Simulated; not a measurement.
# Collinear magnetic orders of Cr3Se4, part 2 of 2

A self-consistent run ends on one state, which hangs on the start. Several orders of Cr3Se4 are therefore started and their energies compared.

Plane-wave spin-polarised DFT; first run at PBEsol with U = 3.5 eV on Cr d; each input names its own settings.

So far, largest site moment (μB): step 2 (start 1: ferro +++) 3.47; step 3 (run 2 (ferri +−−)) 3.38.

In doubt: couplings from runs with rigid moments are approximate, which bears on exchange couplings and what follows from them.

## Step 4: Start 3: antiferro q=(0,1/2,1/2) +−+−−+

Level of this step: PBEsol with U = 3.5 eV on Cr d; plane-wave spin-polarised DFT, collinear, default PAW files, self-consistent single point.

Wavevectors q are in fractions of the reciprocal vectors of the first cell as typed.

The shells start from the occupation matrices of the lowest run so far, in the hope that the orders share one orbital state.

This order needs a doubled cell of 14 atoms.

input.yaml reads:

```yaml
crystal:
  lattice:
    - [6.5664144014, -1.8035, 0.0]
    - [13.1328288028, 3.607, 0.0]
    - [3.7287838541, 1.8035, 5.623633512]
  atoms:
    - { symbol: Cr, position: [0.5, 0.0, 0.5], spin: 3.0 }
    - { symbol: Cr, position: [0.5, 0.5, 0.5], spin: -3.0 }
    - { symbol: Cr, position: [0.24, 0.011, 0.218], spin: 3.0 }
    - { symbol: Cr, position: [0.24, 0.511, 0.218], spin: -3.0 }
    - { symbol: Cr, position: [0.76, 0.989, 0.782], spin: -3.0 }
    - { symbol: Cr, position: [0.76, 0.489, 0.782], spin: 3.0 }
    - { symbol: Se, position: [0.866, 0.168, 0.53] }
    - { symbol: Se, position: [0.866, 0.668, 0.53] }
    - { symbol: Se, position: [0.134, 0.832, 0.47] }
    - { symbol: Se, position: [0.134, 0.332, 0.47] }
    - { symbol: Se, position: [0.379, 0.1645, 0.05] }
    - { symbol: Se, position: [0.379, 0.6645, 0.05] }
    - { symbol: Se, position: [0.621, 0.8355, 0.95] }
    - { symbol: Se, position: [0.621, 0.3355, 0.95] }
magnetization:
  spin_polarized: true
kpoints:
  mp_grid: { grid: [8, 5, 5] }
hamiltonian:
  xc: pbesol
  hubbard:
    occupation_matrices:
      a0_more:
        matrix:
          - [0.7605, 0.0531, 0.0, 0.0057, 0.0]
          - [0.0531, 0.9646, 0.0, -0.0058, 0.0]
          - [0.0, 0.0, 0.9707, 0.0, -0.0315]
          - [0.0057, -0.0058, 0.0, 0.9872, 0.0]
          - [0.0, 0.0, -0.0315, 0.0, 0.6874]
      a0_less:
        matrix:
          - [0.1583, -0.0214, 0.0, -0.0023, 0.0]
          - [-0.0214, 0.0564, 0.0, -0.0103, 0.0]
          - [0.0, 0.0, 0.0429, 0.0, 0.0115]
          - [-0.0023, -0.0103, 0.0, 0.0483, 0.0]
          - [0.0, 0.0, 0.0115, 0.0, 0.1625]
      a1_more:
        matrix:
          - [0.9592, 0.0544, 0.0, 0.0569, 0.0]
          - [0.0544, 0.8279, 0.0, -0.1573, 0.0]
          - [0.0, 0.0, 0.7356, 0.0, 0.1346]
          - [0.0569, -0.1573, 0.0, 0.8284, 0.0]
          - [0.0, 0.0, 0.1346, 0.0, 0.9082]
      a1_less:
        matrix:
          - [0.0566, -0.0199, 0.0, -0.0233, 0.0]
          - [-0.0199, 0.1299, 0.0, 0.0717, 0.0]
          - [0.0, 0.0, 0.166, 0.0, -0.0561]
          - [-0.0233, 0.0717, 0.0, 0.1263, 0.0]
          - [0.0, 0.0, -0.0561, 0.0, 0.0821]
      a2_more:
        matrix:
          - [0.9592, 0.0544, 0.0, 0.0569, 0.0]
          - [0.0544, 0.8279, 0.0, -0.1573, 0.0]
          - [0.0, 0.0, 0.7356, 0.0, 0.1346]
          - [0.0569, -0.1573, 0.0, 0.8284, 0.0]
          - [0.0, 0.0, 0.1346, 0.0, 0.9082]
      a2_less:
        matrix:
          - [0.0566, -0.0199, 0.0, -0.0233, 0.0]
          - [-0.0199, 0.1299, 0.0, 0.0717, 0.0]
          - [0.0, 0.0, 0.166, 0.0, -0.0561]
          - [-0.0233, 0.0717, 0.0, 0.1263, 0.0]
          - [0.0, 0.0, -0.0561, 0.0, 0.0821]
    sites:
      - { site: 0, l: d, u_eff: 3.5, starting_ns: [{ spin: up, occupation_matrix: a0_more }, { spin: down, occupation_matrix: a0_less }] }
      - { site: 1, l: d, u_eff: 3.5, starting_ns: [{ spin: up, occupation_matrix: a0_less }, { spin: down, occupation_matrix: a0_more }] }
      - { site: 2, l: d, u_eff: 3.5, starting_ns: [{ spin: up, occupation_matrix: a1_more }, { spin: down, occupation_matrix: a1_less }] }
      - { site: 3, l: d, u_eff: 3.5, starting_ns: [{ spin: up, occupation_matrix: a1_less }, { spin: down, occupation_matrix: a1_more }] }
      - { site: 4, l: d, u_eff: 3.5, starting_ns: [{ spin: up, occupation_matrix: a2_less }, { spin: down, occupation_matrix: a2_more }] }
      - { site: 5, l: d, u_eff: 3.5, starting_ns: [{ spin: up, occupation_matrix: a2_more }, { spin: down, occupation_matrix: a2_less }] }
    projectors: ortho-atomic
scf:
  occupations: { method: fermi_dirac, width: 0.02 }
  lower_state_search: "off"
checkpoint:
  write: ground.run
  compress: false
  write_wavefunctions: false
  write_every: 100000
```

Command:

```sh
$ dft run input.yaml --threads 4 --pin off --max-ram 8192MiB --backend cpu --events-out ev --progress --plain --runs-dir out
```

Numbers of over 12 decimals in the logs are rounded to 6 here.

The log of the run:

```text
[...]
Crystal: 14 atoms, lattice volume = 266.392 Å³
Basis set: ecut = 420 eV, 5179 PW (Γ)
Bands: 138, of which v1, the nominal top of the filled ones, is band 106 counted from 1 (105 counted from 0)
Symmetry: 1 space group operations
[...]
k-points: 101 of 200 (time reversal used)
[...]
Starting moments: Σ|m| = 18 μB on 6 of 14 sites
[...]
Free energy (F): -63482.899050 eV
[...]
Internal energy: -63482.891061 eV  (E = F + TS)
E sigma→0 (E₀):  -63482.895055 eV
Entropy (-TS):   -0.007990 eV (-0.571 meV/atom)
Fermi energy:    11.437175 eV
[...]
--- Specified on-site occupations, and those of the state reported ---
  electrons in the specified blocks: 28.9584 specified, 28.9150 found
[...]
and 4 further, of a largest change up to 0.0328
Occupation matrices written to <dir>
[key lines of the parts left out:]
SCF converged after 22 iterations
Magnetization: 0.0000 μB (106.0000 up, 106.0000 down)
```

Run time: 5.4 min. Hardware: 4 threads of Arm Neoverse V1, shared host; peak memory 5 GiB; 21 min of CPU time.

Site moment by atom:

```csv
atom,site moment (μB)
Cr1,3.44
Cr2,-3.44
Cr3,3.16
Cr4,-3.16
Cr5,-3.16
Cr6,3.16
Se7,0.06
Se8,-0.06
Se9,-0.04
Se10,0.04
Se11,-0.12
Se12,0.12
Se13,0.04
Se14,-0.04
```

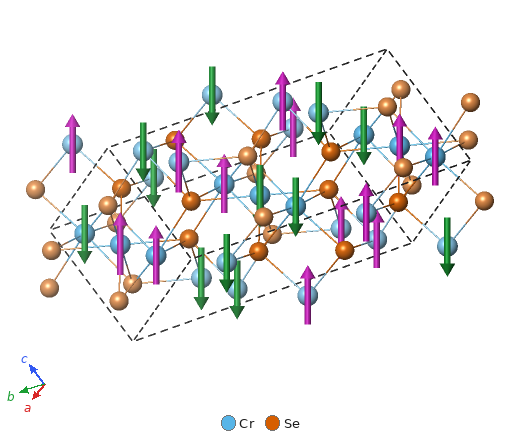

Site moment as arrows, the longest 3.44 μB. Up and down stand for the sign. Arrows give size and sign along the axis of quantisation, drawn up and down the page. The two directions have two colours. Some periodic images of atoms are drawn too.

The run ends antiferromagnetic, with moments up to 3.44 μB, 57.0 meV an atom above the first run in free energy.

## Step 5: Run 4 (antiferro q=(0,1/2,1/2) +−+−+−)

A self-consistent run from these starting moments shows which magnetic state they lead to.

The shells start from the occupation matrices of the lowest run so far, in the hope that the orders share one orbital state.

This order needs a doubled cell of 14 atoms.

input.yaml: that of step 4 with these lines changed.

```diff
@@ -10,4 +10,4 @@
     - { symbol: Cr, position: [0.24, 0.511, 0.218], spin: -3.0 }
-    - { symbol: Cr, position: [0.76, 0.989, 0.782], spin: -3.0 }
-    - { symbol: Cr, position: [0.76, 0.489, 0.782], spin: 3.0 }
+    - { symbol: Cr, position: [0.76, 0.989, 0.782], spin: 3.0 }
+    - { symbol: Cr, position: [0.76, 0.489, 0.782], spin: -3.0 }
     - { symbol: Se, position: [0.866, 0.168, 0.53] }
@@ -75,4 +75,4 @@
       - { site: 3, l: d, u_eff: 3.5, starting_ns: [{ spin: up, occupation_matrix: a1_less }, { spin: down, occupation_matrix: a1_more }] }
-      - { site: 4, l: d, u_eff: 3.5, starting_ns: [{ spin: up, occupation_matrix: a2_less }, { spin: down, occupation_matrix: a2_more }] }
-      - { site: 5, l: d, u_eff: 3.5, starting_ns: [{ spin: up, occupation_matrix: a2_more }, { spin: down, occupation_matrix: a2_less }] }
+      - { site: 4, l: d, u_eff: 3.5, starting_ns: [{ spin: up, occupation_matrix: a2_more }, { spin: down, occupation_matrix: a2_less }] }
+      - { site: 5, l: d, u_eff: 3.5, starting_ns: [{ spin: up, occupation_matrix: a2_less }, { spin: down, occupation_matrix: a2_more }] }
     projectors: ortho-atomic
```

The log of the run:

```text
[...]
Crystal: 14 atoms, lattice volume = 266.392 Å³
Basis set: ecut = 420 eV, 5179 PW (Γ)
Bands: 138, of which v1, the nominal top of the filled ones, is band 106 counted from 1 (105 counted from 0)
Symmetry: 2 space group operations
[...]
k-points: 101 of 200
[...]
Starting moments: Σ|m| = 18 μB on 6 of 14 sites
[...]
Free energy (F): -63482.820988 eV
[...]
Internal energy: -63482.813562 eV  (E = F + TS)
E sigma→0 (E₀):  -63482.817275 eV
Entropy (-TS):   -0.007425 eV (-0.530 meV/atom)
Fermi energy:    11.510835 eV
[...]
--- Specified on-site occupations, and those of the state reported ---
  electrons in the specified blocks: 28.9584 specified, 28.9081 found
[...]
and 4 further, of a largest change up to 0.0298
Occupation matrices written to <dir>
[key lines of the parts left out:]
SCF converged after 22 iterations
Magnetization: 0.0000 μB (106.0000 up, 106.0000 down)
```

It took 3 min on 4 threads; peak memory 5.1 GiB; 12 min of CPU time.

The run ends antiferromagnetic, with moments up to 3.46 μB, 62.6 meV an atom above the first run in free energy.

## Step 6: Run 5 (antiferro q=(0,0,1/2) +−−+−+)

The density is converged from the given moments; the state reached depends on that start.

The shells start from the occupation matrices of the lowest run so far, in the hope that the orders share one orbital state.

This order needs a doubled cell of 14 atoms.

This run holds the same structure in another cell (b 13.619 → 6.810 Å, c 6.984 → 12.598 Å, α 54.3 → 115.7°, β 63.5 → 115.7°).

input.yaml reads:

```yaml
crystal:
  lattice:
    - [6.5664144014, -1.8035, 0.0]
    - [6.5664144014, 1.8035, 0.0]
    - [-5.6752610946, 0.0, 11.247267024]
  atoms:
    - { symbol: Cr, position: [0.5, 0.5, 0.25], spin: 3.0 }
    - { symbol: Cr, position: [0.5, 0.5, 0.75], spin: -3.0 }
    - { symbol: Cr, position: [0.24, 0.24, 0.109], spin: -3.0 }
    - { symbol: Cr, position: [0.24, 0.24, 0.609], spin: 3.0 }
    - { symbol: Cr, position: [0.76, 0.76, 0.391], spin: -3.0 }
    - { symbol: Cr, position: [0.76, 0.76, 0.891], spin: 3.0 }
    - { symbol: Se, position: [0.866, 0.866, 0.265] }
    - { symbol: Se, position: [0.866, 0.866, 0.765] }
    - { symbol: Se, position: [0.134, 0.134, 0.235] }
    - { symbol: Se, position: [0.134, 0.134, 0.735] }
    - { symbol: Se, position: [0.379, 0.379, 0.025] }
    - { symbol: Se, position: [0.379, 0.379, 0.525] }
    - { symbol: Se, position: [0.621, 0.621, 0.475] }
    - { symbol: Se, position: [0.621, 0.621, 0.975] }
magnetization:
  spin_polarized: true
kpoints:
  mp_grid: { grid: [8, 8, 3] }
hamiltonian:
  xc: pbesol
  hubbard:
    occupation_matrices:
      a0_more:
        matrix:
          - [0.7605, 0.0531, 0.0, 0.0057, 0.0]
          - [0.0531, 0.9646, 0.0, -0.0058, 0.0]
          - [0.0, 0.0, 0.9707, 0.0, -0.0315]
          - [0.0057, -0.0058, 0.0, 0.9872, 0.0]
          - [0.0, 0.0, -0.0315, 0.0, 0.6874]
      a0_less:
        matrix:
          - [0.1583, -0.0214, 0.0, -0.0023, 0.0]
          - [-0.0214, 0.0564, 0.0, -0.0103, 0.0]
          - [0.0, 0.0, 0.0429, 0.0, 0.0115]
          - [-0.0023, -0.0103, 0.0, 0.0483, 0.0]
          - [0.0, 0.0, 0.0115, 0.0, 0.1625]
      a1_more:
        matrix:
          - [0.9592, 0.0544, 0.0, 0.0569, 0.0]
          - [0.0544, 0.8279, 0.0, -0.1573, 0.0]
          - [0.0, 0.0, 0.7356, 0.0, 0.1346]
          - [0.0569, -0.1573, 0.0, 0.8284, 0.0]
          - [0.0, 0.0, 0.1346, 0.0, 0.9082]
      a1_less:
        matrix:
          - [0.0566, -0.0199, 0.0, -0.0233, 0.0]
          - [-0.0199, 0.1299, 0.0, 0.0717, 0.0]
          - [0.0, 0.0, 0.166, 0.0, -0.0561]
          - [-0.0233, 0.0717, 0.0, 0.1263, 0.0]
          - [0.0, 0.0, -0.0561, 0.0, 0.0821]
      a2_more:
        matrix:
          - [0.9592, 0.0544, 0.0, 0.0569, 0.0]
          - [0.0544, 0.8279, 0.0, -0.1573, 0.0]
          - [0.0, 0.0, 0.7356, 0.0, 0.1346]
          - [0.0569, -0.1573, 0.0, 0.8284, 0.0]
          - [0.0, 0.0, 0.1346, 0.0, 0.9082]
      a2_less:
        matrix:
          - [0.0566, -0.0199, 0.0, -0.0233, 0.0]
          - [-0.0199, 0.1299, 0.0, 0.0717, 0.0]
          - [0.0, 0.0, 0.166, 0.0, -0.0561]
          - [-0.0233, 0.0717, 0.0, 0.1263, 0.0]
          - [0.0, 0.0, -0.0561, 0.0, 0.0821]
    sites:
      - { site: 0, l: d, u_eff: 3.5, starting_ns: [{ spin: up, occupation_matrix: a0_more }, { spin: down, occupation_matrix: a0_less }] }
      - { site: 1, l: d, u_eff: 3.5, starting_ns: [{ spin: up, occupation_matrix: a0_less }, { spin: down, occupation_matrix: a0_more }] }
      - { site: 2, l: d, u_eff: 3.5, starting_ns: [{ spin: up, occupation_matrix: a1_less }, { spin: down, occupation_matrix: a1_more }] }
      - { site: 3, l: d, u_eff: 3.5, starting_ns: [{ spin: up, occupation_matrix: a1_more }, { spin: down, occupation_matrix: a1_less }] }
      - { site: 4, l: d, u_eff: 3.5, starting_ns: [{ spin: up, occupation_matrix: a2_less }, { spin: down, occupation_matrix: a2_more }] }
      - { site: 5, l: d, u_eff: 3.5, starting_ns: [{ spin: up, occupation_matrix: a2_more }, { spin: down, occupation_matrix: a2_less }] }
    projectors: ortho-atomic
scf:
  occupations: { method: fermi_dirac, width: 0.02 }
  lower_state_search: "off"
checkpoint:
  write: ground.run
  compress: false
  write_wavefunctions: false
  write_every: 100000
```

The log of the run:

```text
[...]
Crystal: 14 atoms, lattice volume = 266.392 Å³
Basis set: ecut = 420 eV, 5173 PW (Γ)
Bands: 138, of which v1, the nominal top of the filled ones, is band 106 counted from 1 (105 counted from 0)
Symmetry: 4 space group operations
[...]
k-points: 57 of 192
[...]
Starting moments: Σ|m| = 18 μB on 6 of 14 sites
[...]
Free energy (F): -63483.009734 eV
[...]
Internal energy: -63483.005629 eV  (E = F + TS)
E sigma→0 (E₀):  -63483.007681 eV
Entropy (-TS):   -0.004105 eV (-0.293 meV/atom)
Fermi energy:    11.466128 eV
[...]
--- Specified on-site occupations, and those of the state reported ---
  electrons in the specified blocks: 28.9584 specified, 28.8853 found
[...]
and 4 further, of a largest change up to 0.0355
Occupation matrices written to <dir>
[key lines of the parts left out:]
SCF converged after 24 iterations
Magnetization: 0.0000 μB (106.0000 up, 106.0000 down)
```

Elapsed: 1.9 min, on 4 threads; peak memory 3.5 GiB; 7.6 min of CPU time.

The run ends antiferromagnetic, with moments up to 3.45 μB, 49.1 meV an atom above the first run in free energy.

## Step 7: Order 6, typed as antiferro q=(0,1/2,0) +−−+−+

To compare like with like, the orbital state of the lowest run so far is carried over.

This order needs a doubled cell of 14 atoms.

This run holds the same structure in another cell (b 6.810 → 13.619 Å, c 12.598 → 6.299 Å).

input.yaml, the sections that differ from step 6:

```yaml
crystal:
  lattice:
    - [6.5664144014, -1.8035, 0.0]
    - [13.1328288028, 3.607, 0.0]
    - [-2.8376305473, 0.0, 5.623633512]
  atoms:
    - { symbol: Cr, position: [0.5, 0.25, 0.5], spin: 3.0 }
    - { symbol: Cr, position: [0.5, 0.75, 0.5], spin: -3.0 }
    - { symbol: Cr, position: [0.24, 0.12, 0.218], spin: -3.0 }
    - { symbol: Cr, position: [0.24, 0.62, 0.218], spin: 3.0 }
    - { symbol: Cr, position: [0.76, 0.38, 0.782], spin: -3.0 }
    - { symbol: Cr, position: [0.76, 0.88, 0.782], spin: 3.0 }
    - { symbol: Se, position: [0.866, 0.433, 0.53] }
    - { symbol: Se, position: [0.866, 0.933, 0.53] }
    - { symbol: Se, position: [0.134, 0.067, 0.47] }
    - { symbol: Se, position: [0.134, 0.567, 0.47] }
    - { symbol: Se, position: [0.379, 0.1895, 0.05] }
    - { symbol: Se, position: [0.379, 0.6895, 0.05] }
    - { symbol: Se, position: [0.621, 0.3105, 0.95] }
    - { symbol: Se, position: [0.621, 0.8105, 0.95] }
kpoints:
  mp_grid: { grid: [8, 4, 6] }
# magnetization, hamiltonian, scf, checkpoint: as in step 6
```

The log of the run:

```text
[...]
Crystal: 14 atoms, lattice volume = 266.392 Å³
Basis set: ecut = 420 eV, 5203 PW (Γ)
Bands: 138, of which v1, the nominal top of the filled ones, is band 106 counted from 1 (105 counted from 0)
Symmetry: 2 space group operations
[...]
k-points: 100 of 192
[...]
Starting moments: Σ|m| = 18 μB on 6 of 14 sites
[...]
Free energy (F): -63482.979692 eV
[...]
Internal energy: -63482.975160 eV  (E = F + TS)
E sigma→0 (E₀):  -63482.977426 eV
Entropy (-TS):   -0.004532 eV (-0.324 meV/atom)
Fermi energy:    11.411367 eV
[...]
--- Specified on-site occupations, and those of the state reported ---
  electrons in the specified blocks: 28.9584 specified, 28.8560 found
[...]
and 4 further, of a largest change up to 0.0309
Occupation matrices written to <dir>
[key lines of the parts left out:]
SCF converged after 21 iterations
Magnetization: 0.0000 μB (106.0000 up, 106.0000 down)
```

Wall time 2.7 min (4 threads); peak memory 5.1 GiB.

The run ends antiferromagnetic, with moments up to 3.41 μB, 51.3 meV an atom above the first run in free energy.

## Step 8: The states side by side

Lowest of the starts tried; no proof of the ground state. Ranking, by row:

```csv
typed order,final state,order kept,energy over the lowest (meV an atom),energy (meV a magnetic atom),largest moment (μB),net moment (μB a cell),atoms
ferro +++,ferromagnetic,yes,0,0,3.47,10,7
"antiferro q=(0,0,1/2) +--+-+",antiferromagnetic,yes,49.12,114.6,3.45,0,14
"antiferro q=(0,1/2,0) +--+-+",antiferromagnetic,yes,51.26,119.6,3.41,0,14
"antiferro q=(0,1/2,1/2) +-+--+",antiferromagnetic,yes,57.02,133.1,3.445,0,14
"antiferro q=(0,1/2,1/2) +-+-+-",antiferromagnetic,yes,62.6,146.1,3.461,0,14
ferri +--,ferrimagnetic,yes,79.57,185.7,3.376,-2.815,7
```

## Step 9: Against a Heisenberg model

Couplings from a run on the lowest state (rigid moments), the nearest shells, then any above a tenth of the largest J:

```csv
pair,distance (Å),mean J (meV),range within the shell (meV)
Cr–Cr,3.06,3.89,0
Cr–Cr,3.39,5.23,0
Cr–Cr,3.61,1.86,3.8
Cr–Cr,3.89,3.71,0
Cr–Cr,4.56,10.1,0
Cr–Cr,4.62,4.33,0
Cr–Cr,4.73,5.83,0
Cr–Cr,5.63,-0.139,0
Cr–Cr,6.13,1.04,0
Cr–Cr,8.43,-1.55,0
```

With E = −Σ J e·e over ordered pairs, summed pair by pair out to 11.16 Å, the orders cost (meV a magnetic atom):

| typed order | self-consistent | from the couplings |
| --- | --- | --- |
| ferro +++ | 0.0 | 0.0 |
| antiferro q=(0,0,1/2) +--+-+ | 114.6 | 85.5 |
| antiferro q=(0,1/2,0) +--+-+ | 119.6 | 79.1 |
| antiferro q=(0,1/2,1/2) +-+--+ | 133.1 | 88.5 |
| antiferro q=(0,1/2,1/2) +-+-+- | 146.1 | 97.1 |
| ferri +-- | 185.7 | 127.0 |

## Step 10: What came out

```json
{
 "lowest state found": "ferromagnetic (typed ferro +++)",
 "largest site moment in that state": "3.47 μB",
 "net moment a cell in that state": "10 μB",
 "next state": "antiferromagnetic, 115 meV a magnetic atom higher"
}
```

**Reading.** Of the runs that finished, the ferromagnetic state from the start «ferro +++» lies lowest, with moments up to 3.47 μB, 115 meV a magnetic atom below the next, an antiferromagnetic state. The moments on Cr change by no more than 5 % between the orders, so they keep their size. The couplings rank the orders otherwise than the self-consistent runs; why was not tested.

What this leaves open: The k meshes of the cells are not all equivalent, which blurs small differences. Only free energies at a smearing of 0.02 eV are compared; with states at the Fermi level the differences shift at zero width. Only 6 distinct end states were reached, which is no proof of the ground state: further patterns and wavevectors are not in the ranking. The cell is a database entry; whether it is the phase that this substance takes at low temperature was not checked, so the results belong to this structure alone. This state has no gap, for one spin at least. Whether the real crystal is a metal was not checked: correlation or a distortion that this level or cell lacks can open a gap in such compounds, and a U can create order in a metal.

[Logs and program files are shortened in this print: banners, set-up blocks, solver, clock and traceback lines can be left out without a mark of their own.]

[Logs are printed without paths, hosts, clocks, repeated set-up lines and the standing remarks that a program may print on its own settings, such as how far it seeks lower states.]

[Hosts, paths, dates, database ids (printed as entryN), source tags and the programs' standing remarks are cut or masked in the printed files.]

[Where a cell is said to come from a database of computed structures, the database is the Materials Project.]
